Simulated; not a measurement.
# Relaxation around a B vacancy in BP

A B vacancy in BP, a crystal with space group F4̄3m: neutral, in a supercell of 53 atoms whose total spin moment was set to 1 μB. The atoms were relaxed with r²SCAN.

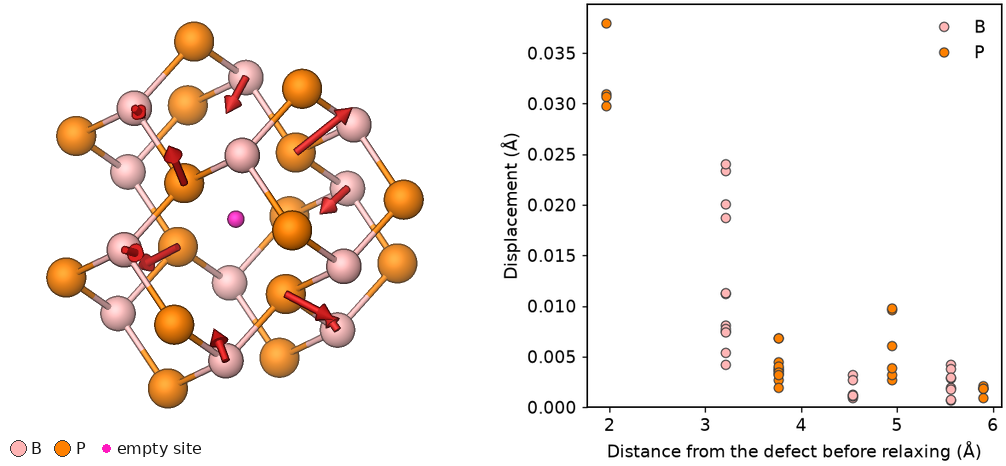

Left: the surroundings of the defect before relaxing, with arrows 40 times as long as the displacements. Right: how far each atom moves.

The nearest neighbours of the empty site are four P. Their distance from it grows from 1.96 to 1.99 Å on average. The largest displacement is 0.04 Å; beyond 4.8 Å, half the shortest distance between a defect and its periodic image, no atom moves by more than 0.01 Å.

The run (relaxation of atoms, r2SCAN, spin-polarised, B26P27, 53 atoms, k-mesh 2×2×2, cutoff 500 eV) took 5.6 min on 4 threads of Arm Neoverse V1, shared host.
